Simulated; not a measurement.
# HfO2 (Fm-3m): refractive index against wavelength

The refractive index of HfO2 (Fm-3m) below the direct gap (3.72 eV on the mesh) is read from one computed spectrum, n = √(Re ε).

The structure is cubic, space group Fm-3m (No. 225). The conventional cell has a = 5.115 Å, b = 5.115 Å, c = 5.115 Å, α = 90.00°, β = 90.00°, γ = 90.00°. Hf on site a has 8 O at 2.21 Å as nearest neighbours. O on site c has 4 Hf at 2.21 Å as nearest neighbours.

Method: PBE, independent particles, k-mesh 8×8×8 with interpolation inside its cells, Gaussian parameter 0.1 eV.

Launch of the response step: `dft run input.yaml --threads 4 --pin off --max-ram 8192MiB --backend cpu --events-out ev --progress --plain --runs-dir out`. The run took 6 s, on 4 threads of Arm Neoverse V2 (shared host).

```tsv
wavelength (nm)	photon energy E (eV)	n
1550	0.800	2.3534
1310	0.946	2.3573
1064	1.165	2.3645
850	1.459	2.3768
700	1.771	2.3935
633	1.959	2.4056
532	2.331	?
```

In the single-oscillator model n² − 1 = E₀E_d/(E₀² − E²), so 1/(n² − 1) = E₀/E_d − E²/(E₀E_d) is linear in E².

Working, on the rows shown:

| x = E² (eV²) | y = 1/(n² − 1) |
| --- | --- |
| 0.639837 | 0.220338 |
| 0.895757 | 0.219449 |
| 1.35784 | 0.217824 |
| 2.12762 | 0.215092 |
| 3.13716 | 0.211468 |
| 3.83641 | 0.208903 |

Means: x̄ = 1.9991, ȳ = 0.21551. Σ(x − x̄)(y − ȳ) = -0.02918, Σ(x − x̄)² = 8.164. Slope = -0.02918 / 8.164 = -0.003575; intercept = ȳ − slope · x̄ = 0.22266. Turned back into n, the line misses the rows shown by at most 0.0002.

**Question.** Fill in the last column of the withheld row.

**Answer.** At x = 5.4314 the line gives y = 0.20324, that is 2.4332. The run gave 2.4348, so the extrapolation is off by 0.0016, 2 % of the range in the table.

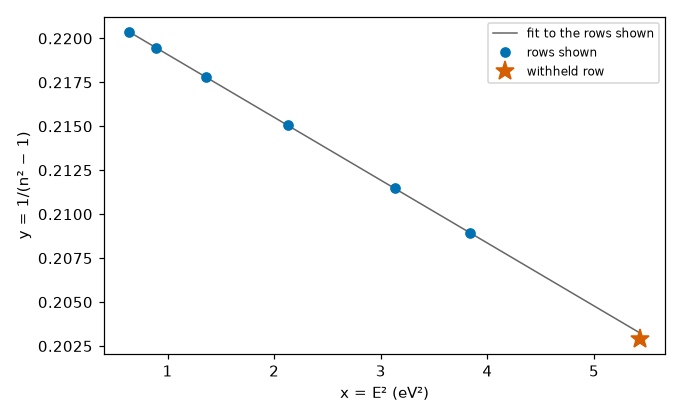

Refitted with all rows, the slope is -0.003628 and the intercept 0.22274. These give E₀ = √(intercept/−slope) = 7.84 eV and E_d = E₀/intercept = 35.2 eV; E₀ is 2.1 times the direct gap. The electronic limit at long wavelengths, without lattice vibrations, is n = √(1 + 1/intercept) = 2.343. Excitons are left out and so are local fields; PBE gaps are as a rule too small. Spin-orbit coupling is left out.

[Logs are printed without paths, hosts, clocks, repeated set-up lines and the standing remarks that a program may print on its own settings, such as how far it seeks lower states.]
